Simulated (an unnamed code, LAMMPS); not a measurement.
**What do other settings change for amorphous Zn24Cd12Se15S21 (72 atoms)?**

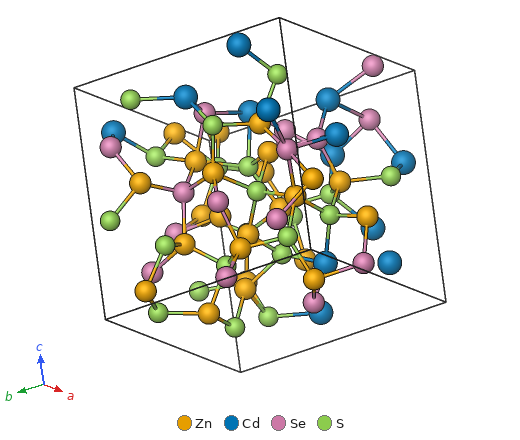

The cell (zinc orange, cadmium blue, selenium pink, sulfur green). Bonds to atoms that aren't drawn are left out. Some periodic images of atoms are drawn too.

Density of this cell: 4.74 g/cm³. The cell holds 72 atoms: 24 Zn, 12 Cd, 15 Se and 21 S. Its edges and angles: a = 11.871 Å, b = 11.871 Å, c = 11.871 Å, α = 90.0°, β = 90.0°, γ = 90.0°. 72 atoms (24 Zn, 12 Cd, 15 Se, 21 S) placed at random at 4.74 g/cm³, melted at 2500 K for 10 ps at fixed volume with the Stillinger-Weber II-VI potential (Zhou et al., Phys. Rev. B 88, 085309 (2013)). Quenched from 2500 K to 300 K at 500 K/ps and fixed volume, held 5 ps.

Geometry: as in the input.

Reference run: Kohn-Sham DFT, PBE, PAW (set soft_2, large core), plane waves (unnamed code), cutoff 420 eV, Γ point, gaussian smearing of 0.05 eV.

```
r.m.s. force component                           : 0.4444 eV/Å
pressure                                         : -0.01536 GPa
spacing of highest filled and lowest empty level : 0.0364 eV
SCF cycles                                       : 22
time                                             : 35 s on 4 threads of AMD EPYC 9R45, shared host
```

Variants, in no order:
A. own harder PAW set (660 eV)
B. support functions medium
C. functional revPBE
D. functional BLYP
E. dispersion D4

Q: Order the variants from the smallest to the largest r.m.s. change of the forces.

B, A, E, C, D.

```
                       variant  Δ force, r.m.s. (meV/Å)  share of r.m.s. force (%)
   B. support functions medium                    0.599                      0.135
A. own harder PAW set (660 eV)                     1.33                      0.299
              E. dispersion D4                     9.74                       2.19
          C. functional revPBE                     21.4                       4.82
            D. functional BLYP                     49.0                       11.0
```

[Logs are printed without paths, hosts, clocks, repeated set-up lines and the standing remarks that a program may print on its own settings, such as how far it seeks lower states.]

[Hosts, paths, dates, database ids (printed as entryN), source tags and the programs' standing remarks are cut or masked in the printed files.]
